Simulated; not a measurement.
# Relaxation around Cs on the Sr site in SrO

Cs on the Sr site in SrO, a crystal with space group Fm3̄m: charge state −1, in a supercell of 54 atoms. The atoms were relaxed with r²SCAN.

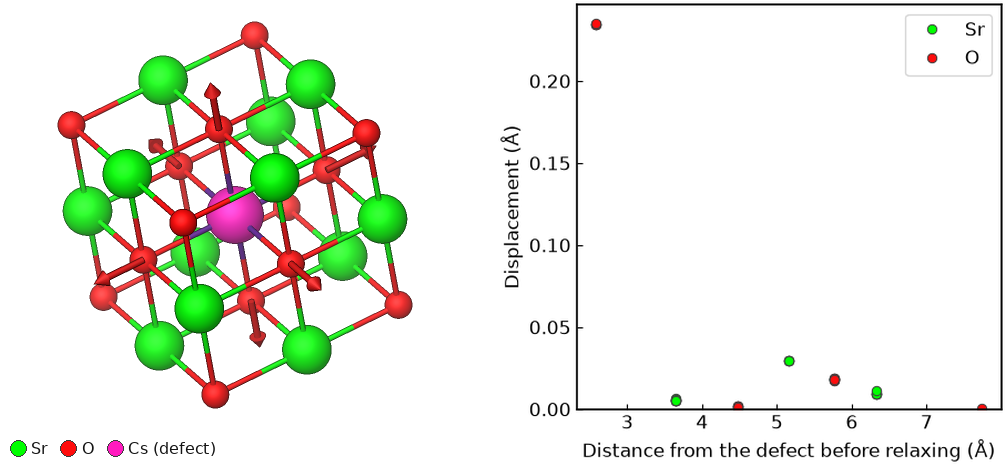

Left: the surroundings of the defect before relaxing, with arrows 6 times as long as the displacements. Right: how far each other atom moves.

The nearest neighbours of the Cs atom are six O. Their distance from it grows from 2.58 to 2.81 Å on average. The largest displacement of another atom is 0.23 Å; beyond 5.5 Å, half the shortest distance between a defect and its periodic image, no atom moves by more than 0.02 Å.

The run (relaxation of atoms, r2SCAN, CsSr26O27, 54 atoms, charge -1, k-mesh 1×1×1, cutoff 500 eV) took 92 s on 4 threads of Arm Neoverse V2, shared host.
